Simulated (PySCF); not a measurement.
# Single-point calculation of CF$_{2}$O

CF$_{2}$O, SMILES O=C(F)F, computed with RPA (PBE)/aug-cc-pVDZ, RKS (PySCF 2.14.0).

The geometry comes from this level: GFN2-xTB.

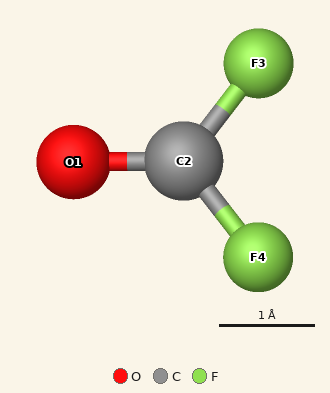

Fig. 1: The structure (ball-and-stick view, seen at a tilt; atoms are numbered from 1 in the order of the input). Bond lengths as drawn: C–F 1.32 Å and C–O 1.16 Å.

**Input file (input.py)**
```python
# O=C(F)F
from pyscf import gto, dft
from pyscf.gw.rpa import RPA

molecule = gto.Mole()
molecule.atom = [
    ('O', (-1.243810, -0.157330, 0.153910)),
    ('C', (-0.102510, -0.013170, 0.012900)),
    ('F', (0.851050, -0.823360, 0.422470)),
    ('F', (0.495270, 0.993860, -0.589280)),
]
molecule.max_memory = 1860
molecule.charge = 0
molecule.verbose = 4
molecule.basis = 'aug-cc-pvdz'
molecule.build()

mf = dft.RKS(molecule, xc='pbe')
mf.conv_tol = 1e-10
mf.grids.level = 5
mf.kernel()
if not mf.converged:
    mf = mf.newton().run(mf.mo_coeff, mf.mo_occ)

rpa = RPA(mf, frozen=4)
rpa.kernel()
e_exx = mf.to_hf().energy_tot(mf.make_rdm1())
e_tot = e_exx + rpa.e_corr
print('Final energy', e_tot)
```

Run on 1 thread of Arm Neoverse V2, 24 GiB of memory available, shared host.

Launch command:
```bash
OMP_NUM_THREADS=1 python input.py
```

**Log**
```
PySCF version 2.14.0

[INPUT] num. atoms = 4
[INPUT] num. electrons = 32
[INPUT] charge = 0
[INPUT] spin (= nelec alpha-beta = 2S) = 0
[INPUT] symmetry False subgroup None
[INPUT] Mole.unit = angstrom
[INPUT] Symbol           X                Y                Z      unit          X                Y                Z       unit  Magmom
[INPUT]  1 O     -1.243810000000  -0.157330000000   0.153910000000 AA   -2.350460250995  -0.297310611178   0.290847747832 Bohr   0.0
[INPUT]  2 C     -0.102510000000  -0.013170000000   0.012900000000 AA   -0.193715825029  -0.024887693061   0.024377467007 Bohr   0.0
[INPUT]  3 F      0.851050000000  -0.823360000000   0.422470000000 AA    1.608251418311  -1.555924901922   0.798352595845 Bohr   0.0
[INPUT]  4 F      0.495270000000   0.993860000000  -0.589280000000 AA    0.935924657713   1.878123206160  -1.113577810684 Bohr   0.0

nuclear repulsion = 120.04749366236
number of shells = 32
number of NR pGTOs = 140
number of NR cGTOs = 92
basis = aug-cc-pvdz
ecp = {}

******** <class 'pyscf.dft.rks.RKS'> ********
method = RKS
initial guess = minao
damping factor = 0
level_shift factor = 0
DIIS = <class 'pyscf.scf.diis.CDIIS'>
diis_start_cycle = 1
diis_space = 8
diis_damp = 0
SCF conv_tol = 1e-10
SCF conv_tol_grad = None
SCF max_cycles = 50
direct_scf = True
direct_scf_tol = 1e-13
XC library pyscf.dft.libxc version 7.0.0
    S. Lehtola, C. Steigemann, M. J.T. Oliveira, and M. A.L. Marques.,  SoftwareX 7, 1–5 (2018)
XC functionals = pbe
    J. P. Perdew, K. Burke, and M. Ernzerhof.,  Phys. Rev. Lett. 77, 3865 (1996)
    J. P. Perdew, K. Burke, and M. Ernzerhof.,  Phys. Rev. Lett. 78, 1396 (1997)
    J. P. Perdew, K. Burke, and M. Ernzerhof.,  Phys. Rev. Lett. 77, 3865 (1996)
    J. P. Perdew, K. Burke, and M. Ernzerhof.,  Phys. Rev. Lett. 78, 1396 (1997)
radial grids:
    Treutler-Ahlrichs [JCP 102, 346 (1995); DOI:10.1063/1.469408] (M4) radial grids

becke partition: Becke, JCP 88, 2547 (1988); DOI:10.1063/1.454033
pruning grids: <function nwchem_prune>
grids dens level: 5
symmetrized grids: False
atomic radii adjust function: <function treutler_atomic_radii_adjust>
small_rho_cutoff = 0
Set gradient conv threshold to 1e-05
Initial guess from minao.
tot grids = 173712
init E= -313.438969580637
  HOMO = -0.394440687237325  LUMO = -0.0467318061068145  gap/eV = 9.46164
cycle= 1 E= -312.588020745861  delta_E= 0.851  |g|= 0.972  |ddm|= 2.08
  HOMO = -0.192552343119589  LUMO = -0.0482649270020854  gap/eV = 3.92626
cycle= 2 E= -311.545407506809  delta_E= 1.04  |g|= 2.49  |ddm|= 2.06
  HOMO = -0.320681434304243  LUMO = -0.0586024626201453  gap/eV = 7.13153
cycle= 3 E= -312.726830040254  delta_E= -1.18  |g|= 0.441  |ddm|= 1.72
  HOMO = -0.31285489398838  LUMO = -0.0567653906902281  gap/eV = 6.96855
cycle= 4 E= -312.758611570664  delta_E= -0.0318  |g|= 0.126  |ddm|= 0.313
  HOMO = -0.319981560998305  LUMO = -0.0669203246757046  gap/eV = 6.88615
cycle= 5 E= -312.761141837957  delta_E= -0.00253  |g|= 0.0205  |ddm|= 0.0694
  HOMO = -0.316314610833128  LUMO = -0.0624625216435994  gap/eV = 6.90767
cycle= 6 E= -312.761233460416  delta_E= -9.16e-05  |g|= 0.00566  |ddm|= 0.0169
  HOMO = -0.317116520872216  LUMO = -0.0629672639470762  gap/eV = 6.91575
cycle= 7 E= -312.761240177833  delta_E= -6.72e-06  |g|= 0.000494  |ddm|= 0.00402
  HOMO = -0.317144833889024  LUMO = -0.0629675557948106  gap/eV = 6.91652
cycle= 8 E= -312.761240214365  delta_E= -3.65e-08  |g|= 0.000151  |ddm|= 0.00032
  HOMO = -0.317147278447645  LUMO = -0.0629680782050217  gap/eV = 6.91657
cycle= 9 E= -312.761240216391  delta_E= -2.03e-09  |g|= 0.000101  |ddm|= 0.000123
  HOMO = -0.317148875339418  LUMO = -0.062968165153273  gap/eV = 6.91661
cycle= 10 E= -312.76124021806  delta_E= -1.67e-09  |g|= 5.29e-06  |ddm|= 5.63e-05
  HOMO = -0.317148593059517  LUMO = -0.062967870993484  gap/eV = 6.91661
cycle= 11 E= -312.761240218063  delta_E= -3.87e-12  |g|= 1.35e-06  |ddm|= 3.5e-06
  HOMO = -0.317148909915622  LUMO = -0.0629680416101399  gap/eV = 6.91661
```

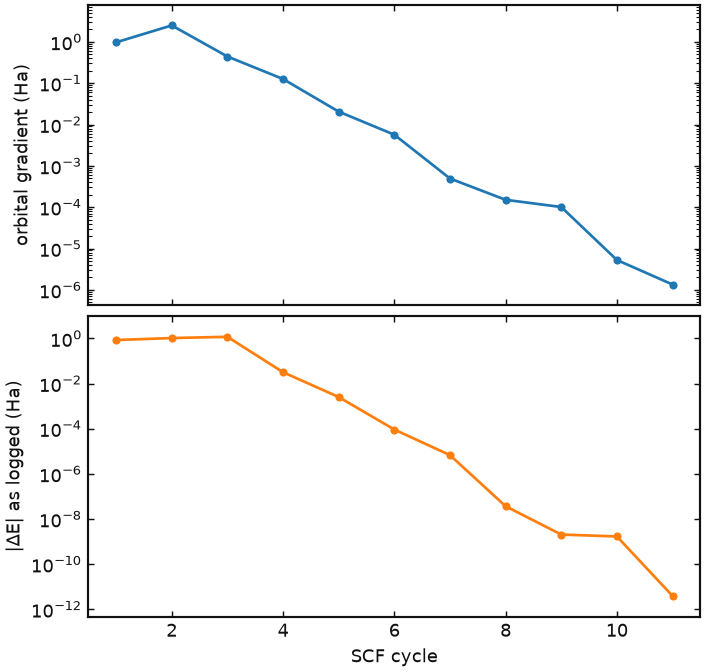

Fig. 2: Convergence of the self-consistent field: orbital gradient and size of the energy change against the SCF cycle. The residual comes down, with one marked jump up, by a factor of about 2.5, at step 2.

```
Extra cycle  E= -312.761240218059  delta_E= 4.21e-12  |g|= 3.7e-06  |ddm|= 3.23e-06
converged SCF energy = -312.761240218059

******** <class 'pyscf.gw.rpa.RPA'> ********
method = RPA
nocc = 12  nmo = 88
frozen orbitals = 4
mem_avail = 1647.49  mem_blk = 0.07  auxlen = 288

******** <class 'pyscf.df.df.DF'> ********
auxbasis = auxmol.basis = {'F': 'aug-cc-pvdz-ri', 'O': 'aug-cc-pvdz-ri', 'C': 'aug-cc-pvdz-ri'}
Lowest orbital energy difference:  2.5418e-01
E(RPA) = -312.663093573186  E_corr = -1.04972632798848  E_hf = -311.613367245198
Final energy -312.658613475382
```

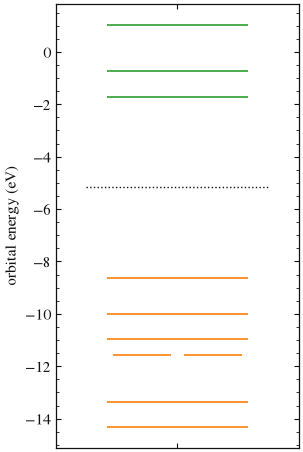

Fig. 3: Orbital energies near the frontier (SCF reference); the dotted line parts filled from empty levels, and levels within 0.02 eV of each other stand side by side. Highest filled −8.63 eV, lowest empty −1.71 eV, 6.92 eV apart.

**Key numbers**

```tsv
quantity	value
outcome	converged
total energy	−312.658613 hartree
SCF energy	−312.761240 hartree
correlation energy	−1.049726 hartree
basis functions	92
HOMO of the SCF reference	−8.63 eV
LUMO of the SCF reference	−1.71 eV
wall time	13 s
peak memory	0.45 GiB
```
